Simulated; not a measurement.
**SiN₂H (quartet): one geometry, many settings at a displaced geometry (v2)**

What do other methods and options give for SiN₂H (quartet) at this geometry, and how long do they take?

Program: an electronic-structure code, Gaussian basis. Level of theory: the settings change from run to run. These are calculated values, not measurements.

22 further runs of the same task are left out: 12 that didn't finish, 10 set aside as unsound or not needed. Runs told in other sessions of the task aren't counted.

## (1) The system

The geometry is a PBE0/def2-TZVP stationary point (not a proven minimum) with its atoms shifted at random (size 0.100 Å).

4 atoms, charge 0, spin multiplicity 4.

Atoms are counted from 1 here; the program's logs count them from 0.

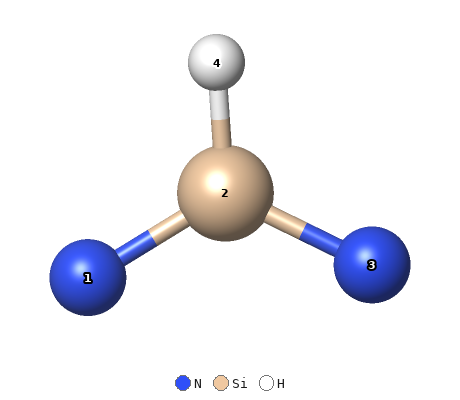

The geometry (nitrogen blue, silicon light orange, hydrogen white); atoms are numbered from 1 in the order of the file.

## (2) MRCISD+Q(relaxed)(5,4)/6-31G

File in.yaml:

```yaml
crystal:
  periodic: [false, false, false]
  atoms:
    - {symbol: N, position_ang: [0.102823, -0.428801, 1.491997]}
    - {symbol: Si, position_ang: [-0.062051, 0.376241, 0.004673]}
    - {symbol: N, position_ang: [0.014569, -0.452851, -1.502425]}
    - {symbol: H, position_ang: [0.097678, 1.768084, 0.014707]}
basis:
  gaussian: {orbitals: 6-31G}
magnetization: {spin_polarized: false, initial_magnetization: 3}
correlation: {method: fic_mrcisd_q_relaxed, electrons: valence, active_space: {window: {electrons: 5, orbitals: 4}}}
accuracy: high
```

Command:

```sh
> dft run in.yaml --threads 1 --pin off --events-out ev --progress --plain --max-ram 2393MiB
```

Log:

```text
Functional definition: HF
  name "HF"
  cite "Fock, Z. Phys. 61, 126 (1930) doi:10.1007/BF01340294"
  parent pbe
  exchange = exact_x
  correlation = 0
798 factors; integrals over basis functions are off by at most 4.3e-9 eV
mean field evaluation 1: about -10829.5115 eV, gradient 2.1e1 eV
mean field evaluation 2: about -10829.5932 eV, gradient 2.1e1 eV
mean field evaluation 4: about -10832.7708 eV, gradient 4.9e0 eV
mean field evaluation 8: about -10833.0727 eV, gradient 2.5e0 eV
mean field evaluation 16: about -10833.4402 eV, gradient 3.5e-3 eV
mean field evaluation 32: about -10829.9486 eV, gradient 7.6e0 eV
mean field -10833.44016234 eV, -398.1215827965 hartree, gradient 3.2e-8 eV, S^2 3.750000; 6 other end points of the search recorded, 0 dependent functions left out
reference -10833.44016234 eV, -398.1215827965 hartree; 16, 13 occupied and 17, 20 virtual orbitals, 798 factors
state -10833.44016234 eV, -398.1215827965 hartree
contracted CI cycle   1: correlation 0.00000000 eV, 0.0000000000 hartree, residual 1.92e1 eV
contracted CI cycle   2: correlation -5.51335856 eV, -0.2026121900 hartree, residual 3.90e0 eV
contracted CI cycle   3: correlation -5.85835123 eV, -0.2152904369 hartree, residual 1.91e0 eV
contracted CI cycle   4: correlation -5.94439096 eV, -0.2184523385 hartree, residual 8.71e-1 eV
contracted CI cycle   5: correlation -5.96693972 eV, -0.2192809900 hartree, residual 4.25e-1 eV
contracted CI cycle   6: correlation -5.97096620 eV, -0.2194289604 hartree, residual 1.90e-1 eV
contracted CI cycle   7: correlation -5.97178273 eV, -0.2194589677 hartree, residual 7.32e-2 eV
contracted CI cycle   8: correlation -5.97191607 eV, -0.2194638677 hartree, residual 3.43e-2 eV
contracted CI cycle   9: correlation -5.97194423 eV, -0.2194649026 hartree, residual 1.55e-2 eV
contracted CI cycle  10: correlation -5.97195043 eV, -0.2194651304 hartree, residual 8.37e-3 eV
contracted CI cycle  11: correlation -5.97195237 eV, -0.2194652018 hartree, residual 4.57e-3 eV
contracted CI cycle  12: correlation -5.97195293 eV, -0.2194652221 hartree, residual 2.26e-3 eV
contracted CI cycle  13: correlation -5.97195306 eV, -0.2194652269 hartree, residual 1.03e-3 eV
contracted CI cycle  14: correlation -5.97195308 eV, -0.2194652278 hartree, residual 4.80e-4 eV
contracted CI cycle  15: correlation -5.97195309 eV, -0.2194652280 hartree, residual 2.02e-4 eV
contracted CI cycle  16: correlation -5.97195309 eV, -0.2194652281 hartree, residual 8.95e-5 eV
contracted CI cycle  17: correlation -5.97195309 eV, -0.2194652281 hartree, residual 3.33e-5 eV
contracted CI cycle  18: correlation -5.97195309 eV, -0.2194652281 hartree, residual 1.52e-5 eV
contracted CI cycle  19: correlation -5.97195309 eV, -0.2194652281 hartree, residual 7.50e-6 eV
contracted CI cycle  20: correlation -5.97195309 eV, -0.2194652281 hartree, residual 3.84e-6 eV
contracted CI cycle  21: correlation -5.97195309 eV, -0.2194652281 hartree, residual 1.90e-6 eV
contracted CI cycle  22: correlation -5.97195309 eV, -0.2194652281 hartree, residual 9.52e-7 eV
state -10833.44016234 eV, -398.1215827965 hartree; corrected -10840.29100669 eV, -398.3733466826 hartree
WARN: 1 active orbitals are nearly empty or full. The corrections depend on them more than the energy does, and are more stable in an active space without them
Total energy: -10840.29100669 eV, -398.3733466826 hartree
```

Run time: 2.2 s. Hardware: 1 thread of AMD EPYC 7B13, shared host.

From the report: 4 determinants; active occupations 2.00, 1.00, 1.00, 1.00. The report marks this result as in doubt.

## (3) NEVPT2(3,7)/6-31G

in.yaml: that of step 2 with these lines changed.

```diff
@@ -10,3 +10,3 @@
 magnetization: {spin_polarized: false, initial_magnetization: 3}
-correlation: {method: fic_mrcisd_q_relaxed, electrons: valence, active_space: {window: {electrons: 5, orbitals: 4}}}
-accuracy: high
+correlation: {method: sc_nevpt2, electrons: valence, active_space: {window: {electrons: 3, orbitals: 7}, states: [{multiplicity: 4, weights: [0.5, 0.5]}]}}
+output: {forces: true}
```

The command is unchanged.

Log:

```text
Functional definition: HF
  name "HF"
  cite "Fock, Z. Phys. 61, 126 (1930) doi:10.1007/BF01340294"
  parent pbe
  exchange = exact_x
  correlation = 0
759 factors; integrals over basis functions are off by at most 4.8e-8 eV
mean field evaluation 1: about -10829.5177 eV, gradient 2.1e1 eV
mean field evaluation 2: about -10829.5958 eV, gradient 2.1e1 eV
mean field evaluation 4: about -10832.7712 eV, gradient 4.9e0 eV
mean field evaluation 8: about -10833.0728 eV, gradient 2.5e0 eV
mean field evaluation 16: about -10833.4402 eV, gradient 3.5e-3 eV
mean field evaluation 32: about -10831.7307 eV, gradient 3.0e0 eV
mean field -10833.44016228 eV, -398.1215827945 hartree, gradient 1.9e-6 eV, S^2 3.750000; 6 other end points of the search recorded, 0 dependent functions left out
reference -10833.44016228 eV, -398.1215827945 hartree; 16, 13 occupied and 17, 20 virtual orbitals, 759 factors
state -10833.23136287 eV, -398.1139095577 hartree
state -10829.18790605 eV, -397.9653152602 hartree
state -10833.23136287 eV, -398.1139095577 hartree; corrected -10839.23122534 eV, -398.3344004366 hartree
state -10829.18790605 eV, -397.9653152602 hartree; corrected -10834.19480423 eV, -398.1493153744 hartree
the calculation of the forces begins
Total energy: -10836.71301479 eV, -398.2418579055 hartree
Atom 0 at     0.102823    -0.428801     1.491997 Å, force     0.600788    -1.645026     2.849918 eV/Å
Atom 1 at    -0.062051     0.376241     0.004673 Å, force    -1.670451     2.091400     1.612012 eV/Å
Atom 2 at     0.014569    -0.452851    -1.502425 Å, force     0.515072    -2.451288    -4.400116 eV/Å
Atom 3 at     0.097678     1.768084     0.014707 Å, force     0.554592     2.004915    -0.061814 eV/Å
Dipole moment:     0.039786     0.390458    -0.132808 e Å
```

Run time: 2.5 s. Hardware: 1 thread of AMD EPYC 7B13, shared host.

From the report: 35 determinants; active occupations (of the averaged states) 1.00, 1.00, 0.50, 0.50, 0.00, 0.00, 0.00.

## (4) CCSDT on UHF/6-31G

File in.yaml:

```yaml
crystal:
  periodic: [false, false, false]
  atoms:
    - {symbol: N, position_ang: [0.102823, -0.428801, 1.491997]}
    - {symbol: Si, position_ang: [-0.062051, 0.376241, 0.004673]}
    - {symbol: N, position_ang: [0.014569, -0.452851, -1.502425]}
    - {symbol: H, position_ang: [0.097678, 1.768084, 0.014707]}
basis:
  gaussian: {orbitals: 6-31G}
magnetization: {spin_polarized: true, initial_magnetization: 3}
correlation: {method: ccsdt, electrons: valence}
accuracy: high
output: {forces: true}
```

Same command.

Log:

```text
Functional definition: HF
  name "HF"
  cite "Fock, Z. Phys. 61, 126 (1930) doi:10.1007/BF01340294"
  parent pbe
  exchange = exact_x
  correlation = 0
798 factors; integrals over basis functions are off by at most 4.3e-9 eV
mean field evaluation 1: about -10830.2449 eV, gradient 1.7e1 eV
mean field evaluation 2: about -10830.3252 eV, gradient 1.7e1 eV
mean field evaluation 4: about -10834.2809 eV, gradient 4.2e0 eV
mean field evaluation 8: about -10834.8851 eV, gradient 4.3e-1 eV
mean field evaluation 16: about -10834.8931 eV, gradient 1.6e-5 eV
mean field evaluation 32: about -10834.8922 eV, gradient 1.0e-1 eV
mean field evaluation 64: about -10834.7295 eV, gradient 9.1e-1 eV
mean field evaluation 96: about -10831.4567 eV, gradient 1.0e1 eV
mean field evaluation 128: about -10832.0843 eV, gradient 3.2e-2 eV
mean field evaluation 160: about -10832.0867 eV, gradient 8.0e-2 eV
mean field evaluation 192: about -10832.0036 eV, gradient 4.9e-1 eV
mean field evaluation 224: about -10832.0291 eV, gradient 1.4e-1 eV
mean field -10834.89309731 eV, -398.1749771718 hartree, gradient 2.4e-8 eV, S^2 4.317820; 6 other end points of the search recorded, 0 dependent functions left out
7 core orbitals not correlated: weight in the atoms' cores, before any rotation towards them, 1.000 or more for the frozen orbitals, at most 0.000 for the correlated occupied ones
reference -10834.89309731 eV, -398.1749771718 hartree; 9, 6 occupied and 17, 20 virtual orbitals, 798 factors
second order -4.31561311 eV of doubles, -0.00000000 eV of singles
cycle   1  -4.81042583 eV  change   -4.9e-1 eV  update   1.1e-1
cycle   2  -5.24966334 eV  change   -4.4e-1 eV  update   5.8e-2
cycle   3  -5.57496594 eV  change   -3.3e-1 eV  update   4.8e-2
cycle   4  -5.66869608 eV  change   -9.4e-2 eV  update   2.7e-2
cycle   5  -5.71872033 eV  change   -5.0e-2 eV  update   1.9e-2
cycle   6  -5.75278266 eV  change   -3.4e-2 eV  update   1.0e-2
cycle   7  -5.77411834 eV  change   -2.1e-2 eV  update   6.6e-3
cycle   8  -5.78062466 eV  change   -6.5e-3 eV  update   3.9e-3
cycle   9  -5.78471034 eV  change   -4.1e-3 eV  update   2.3e-3
cycle  10  -5.78627105 eV  change   -1.6e-3 eV  update   1.4e-3
cycle  11  -5.78632758 eV  change   -5.7e-5 eV  update   8.8e-4
cycle  12  -5.78635217 eV  change   -2.5e-5 eV  update   4.6e-4
cycle  13  -5.78621389 eV  change    1.4e-4 eV  update   2.8e-4
cycle  14  -5.78632046 eV  change   -1.1e-4 eV  update   1.8e-4
cycle  15  -5.78645672 eV  change   -1.4e-4 eV  update   1.2e-4
cycle  16  -5.78657700 eV  change   -1.2e-4 eV  update   8.7e-5
cycle  17  -5.78662605 eV  change   -4.9e-5 eV  update   6.2e-5
cycle  18  -5.78664501 eV  change   -1.9e-5 eV  update   4.7e-5
cycle  19  -5.78664772 eV  change   -2.7e-6 eV  update   2.9e-5
cycle  20  -5.78665763 eV  change   -9.9e-6 eV  update   1.8e-5
cycle  21  -5.78667535 eV  change   -1.8e-5 eV  update   1.2e-5
cycle  22  -5.78668676 eV  change   -1.1e-5 eV  update   7.7e-6
cycle  23  -5.78669767 eV  change   -1.1e-5 eV  update   5.6e-6
cycle  24  -5.78669947 eV  change   -1.8e-6 eV  update   3.6e-6
cycle  25  -5.78669936 eV  change    1.1e-7 eV  update   2.2e-6
cycle  26  -5.78669989 eV  change   -5.4e-7 eV  update   1.5e-6
cycle  27  -5.78670094 eV  change   -1.0e-6 eV  update   9.6e-7
cycle  28  -5.78670187 eV  change   -9.3e-7 eV  update   6.7e-7
cycle  29  -5.78670235 eV  change   -4.8e-7 eV  update   4.2e-7
cycle  30  -5.78670255 eV  change   -2.0e-7 eV  update   3.1e-7
cycle  31  -5.78670253 eV  change    1.4e-8 eV  update   2.3e-7
cycle  32  -5.78670251 eV  change    2.8e-8 eV  update   1.7e-7
cycle  33  -5.78670250 eV  change    7.3e-9 eV  update   1.1e-7
cycle  34  -5.78670252 eV  change   -1.6e-8 eV  update   7.7e-8
cycle  35  -5.78670252 eV  change   -7.0e-9 eV  update   5.7e-8
cycle  36  -5.78670252 eV  change   -1.1e-9 eV  update   4.4e-8
cycle  37  -5.78670254 eV  change   -1.6e-8 eV  update   3.1e-8
cycle  38  -5.78670255 eV  change   -5.1e-9 eV  update   2.0e-8
cycle  39  -5.78670255 eV  change   -9.0e-9 eV  update   9.9e-9
cycle  40  -5.78670256 eV  change   -2.3e-9 eV  update   5.6e-9
cycle  41  -5.78670256 eV  change   -5.5e-9 eV  update   3.1e-9
cycle  42  -5.78670257 eV  change   -4.3e-9 eV  update   1.9e-9
cycle  43  -5.78670257 eV  change   -2.2e-9 eV  update   1.0e-9
cycle  44  -5.78670257 eV  change   -1.1e-9 eV  update  6.3e-10
cycle  45  -5.78670257 eV  change  -4.0e-10 eV  update  3.7e-10
the calculation of the forces begins
Total energy: -10840.67979988 eV, -398.3876345689 hartree
Atom 0 at     0.102823    -0.428801     1.491997 Å, force     0.180654    -1.433259     2.764322 eV/Å
Atom 1 at    -0.062051     0.376241     0.004673 Å, force    -0.309559     0.301326    -0.434077 eV/Å
Atom 2 at     0.014569    -0.452851    -1.502425 Å, force    -0.003056    -1.158405    -2.298951 eV/Å
Atom 3 at     0.097678     1.768084     0.014707 Å, force     0.131961     2.290338    -0.031294 eV/Å
Dipole moment:    -0.074453     0.491228    -0.019808 e Å
```

It took 86 s on 1 thread of AMD EPYC 7B13, shared host; peak memory 0.68 GiB.

From the report: ⟨S²⟩ of the determinant 4.318 (pure quartet: 3.75); correlation -5.7867 eV; T1 0.057; largest double amplitude 0.14. The determinant of CCSDT (⟨S²⟩ 4.32) is far from a pure spin state, so its energy mixes those of several spin states; high orders of coupled cluster remove much of that, low ones don't.

## (5) BCCD(T) on ROHF/cc-pVDZ

in.yaml: that of step 4 with these lines changed.

```diff
@@ -8,6 +8,5 @@
 basis:
-  gaussian: {orbitals: 6-31G}
-magnetization: {spin_polarized: true, initial_magnetization: 3}
-correlation: {method: ccsdt, electrons: valence}
-accuracy: high
-output: {forces: true}
+  gaussian: {orbitals: cc-pVDZ}
+magnetization: {spin_polarized: false, initial_magnetization: 3}
+correlation: {method: bccd_t, electrons: outside_noble_gas, diis_vectors: 2}
+scf: {lower_state_search: off}
```

The command is unchanged.

Log:

```text
Functional definition: HF
  name "HF"
  cite "Fock, Z. Phys. 61, 126 (1930) doi:10.1007/BF01340294"
  parent pbe
  exchange = exact_x
  correlation = 0
these checks for a lower state are left out or cut short: stability, starts, cluster_reference, orbital_swaps, neighbouring_geometries, increment
499 factors; integrals over basis functions are off by at most 9.7e-4 eV
mean field evaluation 1: about -10832.8005 eV, gradient 2.0e1 eV
mean field evaluation 2: about -10832.8049 eV, gradient 2.0e1 eV
mean field evaluation 4: about -10835.9343 eV, gradient 5.4e0 eV
mean field evaluation 8: about -10836.2585 eV, gradient 2.8e0 eV
mean field evaluation 16: about -10836.6223 eV, gradient 4.4e-3 eV
mean field -10836.62227466 eV, -398.2385232672 hartree, gradient 2.8e-6 eV, S^2 3.750000; 0 other end points of the search recorded, 0 dependent functions left out
7 core orbitals not correlated: weight in the atoms' cores, before any rotation towards them, 1.000 or more for the frozen orbitals, at most 0.000 for the correlated occupied ones
reference -10836.62227466 eV, -398.2385232672 hartree; 9, 6 occupied and 35, 38 virtual orbitals, 499 factors
second order -8.84950233 eV of doubles, -0.20164065 eV of singles
cycle   1  -9.73994706 eV  change   -6.8e-1 eV  update   1.3e-1
cycle   2  -10.12699371 eV  change   -3.9e-1 eV  update   6.5e-2
cycle   3  -10.37480051 eV  change   -2.5e-1 eV  update   6.1e-2
cycle   4  -10.40498468 eV  change   -3.0e-2 eV  update   4.2e-2
cycle   5  -10.55934438 eV  change   -1.5e-1 eV  update   3.3e-2
cycle   6  -10.52625510 eV  change    3.3e-2 eV  update   2.3e-2
cycle   7  -10.50425231 eV  change    2.2e-2 eV  update   1.7e-2
cycle   8  -10.49579363 eV  change    8.5e-3 eV  update   1.1e-2
cycle   9  -10.47988953 eV  change    1.6e-2 eV  update   7.9e-3
cycle  10  -10.47185494 eV  change    8.0e-3 eV  update   5.3e-3
cycle  11  -10.47099949 eV  change    8.6e-4 eV  update   3.6e-3
cycle  12  -10.46922377 eV  change    1.8e-3 eV  update   2.6e-3
cycle  13  -10.46955737 eV  change   -3.3e-4 eV  update   2.1e-3
cycle  14  -10.46941845 eV  change    1.4e-4 eV  update   1.7e-3
cycle  15  -10.47101397 eV  change   -1.6e-3 eV  update   1.5e-3
cycle  16  -10.47084091 eV  change    1.7e-4 eV  update   1.2e-3
cycle  17  -10.47143138 eV  change   -5.9e-4 eV  update   1.0e-3
cycle  18  -10.47181653 eV  change   -3.9e-4 eV  update   8.7e-4
cycle  19  -10.47215483 eV  change   -3.4e-4 eV  update   7.0e-4
cycle  20  -10.47212402 eV  change    3.1e-5 eV  update   5.8e-4
cycle  21  -10.47242146 eV  change   -3.0e-4 eV  update   4.6e-4
cycle  22  -10.47242876 eV  change   -7.3e-6 eV  update   4.0e-4
cycle  23  -10.47250456 eV  change   -7.6e-5 eV  update   3.4e-4
cycle  24  -10.47239545 eV  change    1.1e-4 eV  update   2.9e-4
cycle  25  -10.47250167 eV  change   -1.1e-4 eV  update   2.1e-4
cycle  26  -10.47248274 eV  change    1.9e-5 eV  update   1.8e-4
cycle  27  -10.47250187 eV  change   -1.9e-5 eV  update   1.5e-4
cycle  28  -10.47248746 eV  change    1.4e-5 eV  update   1.2e-4
cycle  29  -10.47252957 eV  change   -4.2e-5 eV  update   1.0e-4
cycle  30  -10.47248801 eV  change    4.2e-5 eV  update   7.7e-5
cycle  31  -10.47248532 eV  change    2.7e-6 eV  update   6.2e-5
cycle  32  -10.47245889 eV  change    2.6e-5 eV  update   5.3e-5
cycle  33  -10.47245387 eV  change    5.0e-6 eV  update   3.9e-5
cycle  34  -10.47243272 eV  change    2.1e-5 eV  update   3.0e-5
cycle  35  -10.47242455 eV  change    8.2e-6 eV  update   2.5e-5
cycle  36  -10.47241317 eV  change    1.1e-5 eV  update   2.0e-5
cycle  37  -10.47241047 eV  change    2.7e-6 eV  update   1.7e-5
perturbative correction -0.41360579 eV, -0.0151997326 hartree
Total energy: -10847.50829092 eV, -398.6385769863 hartree
Checks for a lower state left out: stability, starts, cluster_reference, orbital_swaps, neighbouring_geometries, increment
```

Run time: 4.3 s. Hardware: 1 thread of AMD EPYC 7B13, shared host.

From the report: correlation -10.8860 eV; largest double amplitude 0.11.

## (6) CISD/6-31G*

in.yaml: that of step 5 with these lines changed.

```diff
@@ -8,5 +8,5 @@
 basis:
-  gaussian: {orbitals: cc-pVDZ}
+  gaussian: {orbitals: "6-31G*"}
 magnetization: {spin_polarized: false, initial_magnetization: 3}
-correlation: {method: bccd_t, electrons: outside_noble_gas, diis_vectors: 2}
+correlation: {active_space: {ras: {orbitals: [6, 3, 35], electrons: 15, max_holes: 2, max_particles: 2}, fixed_orbitals: true}}
 scf: {lower_state_search: off}
```

Same command.

Log:

```text
Functional definition: HF
  name "HF"
  cite "Fock, Z. Phys. 61, 126 (1930) doi:10.1007/BF01340294"
  parent pbe
  exchange = exact_x
  correlation = 0
these checks for a lower state are left out or cut short: stability, starts, cluster_reference, orbital_swaps, neighbouring_geometries, increment
469 factors; integrals over basis functions are off by at most 9.6e-4 eV
mean field evaluation 1: about -10832.1550 eV, gradient 2.1e1 eV
mean field evaluation 2: about -10832.1875 eV, gradient 2.1e1 eV
mean field evaluation 4: about -10835.3955 eV, gradient 5.6e0 eV
mean field evaluation 8: about -10835.7361 eV, gradient 2.9e0 eV
mean field evaluation 16: about -10836.0964 eV, gradient 3.1e-3 eV
mean field -10836.09636073 eV, -398.2191962870 hartree, gradient 2.4e-6 eV, S^2 3.750000; 0 other end points of the search recorded, 0 dependent functions left out
reference -10836.09636073 eV, -398.2191962870 hartree; 16, 13 occupied and 35, 38 virtual orbitals, 469 factors
state -10845.01311534 eV, -398.5468809747 hartree
Total energy: -10845.01311534 eV, -398.5468809747 hartree
Checks for a lower state left out: stability, starts, cluster_reference, orbital_swaps, neighbouring_geometries, increment
```

It took 32 s on 1 thread of AMD EPYC 7B13, shared host.

From the report: 579,664 determinants.

## (7) All runs side by side

 † marks a result that the program doubts.

```csv
level,correlated,functions,energy (eV),time
"MRCISD+Q(relaxed)(5,4)/6-31G †",valence,33,-10840.2910,2.2 s
"NEVPT2(3,7)/6-31G (mean of several states)",valence,33,-10836.7130,2.5 s
CCSDT on UHF/6-31G,valence,33,-10840.6798,86 s
BCCD(T) on ROHF/cc-pVDZ,outside noble gas,51,-10847.5083,4.3 s
CISD/6-31G*,outside noble gas,51,-10845.0131,32 s
```

## (8) Outcome

```
quantity                                  value
    runs                                      5
quickest  MRCISD+Q(relaxed)(5,4)/6-31G †, 2.2 s
 slowest               CCSDT on UHF/6-31G, 86 s
```

**Reading.** Total energies in different bases, with other cores or another treatment of relativity can't be set against each other. CCSDT on UHF/6-31G took 38 times as long as MRCISD+Q(relaxed)(5,4)/6-31G †; the jobs differ in more than the method.
